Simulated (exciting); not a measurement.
Consider CaSe, space group Fm-3m.

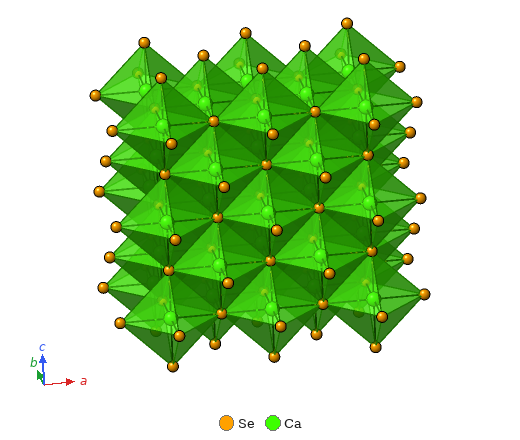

The structure (selenium orange, calcium green). 2×1×2 conventional cells are drawn. Some periodic images of atoms are drawn too.

```
Se Ca
1.0
     0.00000    2.95600    2.95600
     2.95600    0.00000    2.95600
     2.95600    2.95600    0.00000
Se Ca
1 1
Direct
  0.50000 0.50000 0.50000
  0.00000 0.00000 0.00000
```

Absorber: atom 1, with 6 Ca at 2.96 Å (octahedral, site symmetry m-3m). Method: exciting, all-electron LAPW+lo, LDA, exchange and screened direct term (singlet BSE), 5×5×5 shifted k points, 25 conduction bands, |G+q| up to 3 bohr⁻¹, full RPA screening with nempty = 48, Lorentzian half width 1.17 eV.

The database entry behind the starting cell differs from later determinations by our own check (0.1 to 0.3 % short, probably kX units), so it need not match the best structure at ambient conditions.

What does the Se K spectrum look like, and is there a bound core exciton?

Bound core exciton? Undecided on this mesh: the first bright state (over 5 % of the brightest) lies at 0.06 eV from the Kohn–Sham onset and at -0.02 eV from the lowest bare transition of its own mesh; weaker or dark states reach down to -0.29 eV. Maxima (height): 2.9 eV (1.00), 5.3 eV (1.00) and 15.3 eV (0.49).

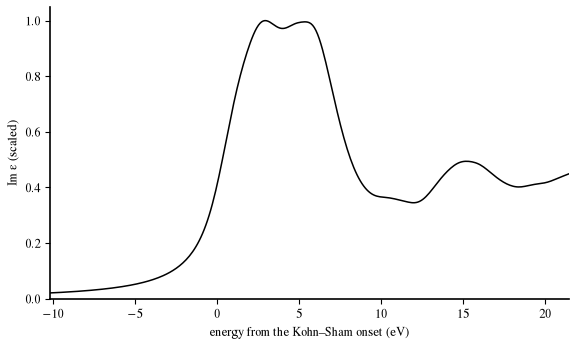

Energy from the Kohn–Sham onset, core level to the lowest empty state found on the meshes used; Im ε in relative units.

A mesh of 125 points doesn't converge binding energies. Exchange and the short-range direct term aren't converged in the kernel cutoff. The zero comes from the unshifted 4×4×4 ground-state mesh; it is exact only where the band minimum lies on that mesh. The Kohn–Sham onset, 12474 eV, is no photon energy (tabulated edge of the element: 12658 eV): the scale needs a rigid shift. No quasiparticle correction widens the gap or stretches the bands. Vibrations and energy-dependent lifetimes are left out. The structure is a published determination, not relaxed.

Wall times in the study that this comes from, which may hold more runs than are used here (exciting, LDA, LAPW, CaSe, 2 atoms), all on 4 MPI ranks of Arm Neoverse V2, shared host:

| run | k-mesh | empty bands | runs | wall time |
| --- | --- | --- | --- | --- |
| SCF | 4×4×4 | – | 2 | 12 to 72 s each |
| core-level BSE | 5×5×5 | 25 | 1 | 22 min |

Each time is that of one step. Some steps read the files of earlier runs, which need not all be listed here.

[Banner, clock and machine lines of the logs are left out without a mark of their own.]

[Logs are printed without paths, hosts, clocks, repeated set-up lines and the standing remarks that a program may print on its own settings, such as how far it seeks lower states.]

[Hosts, paths, dates, database ids (printed as entryN), source tags and the programs' standing remarks are cut or masked in the printed files.]
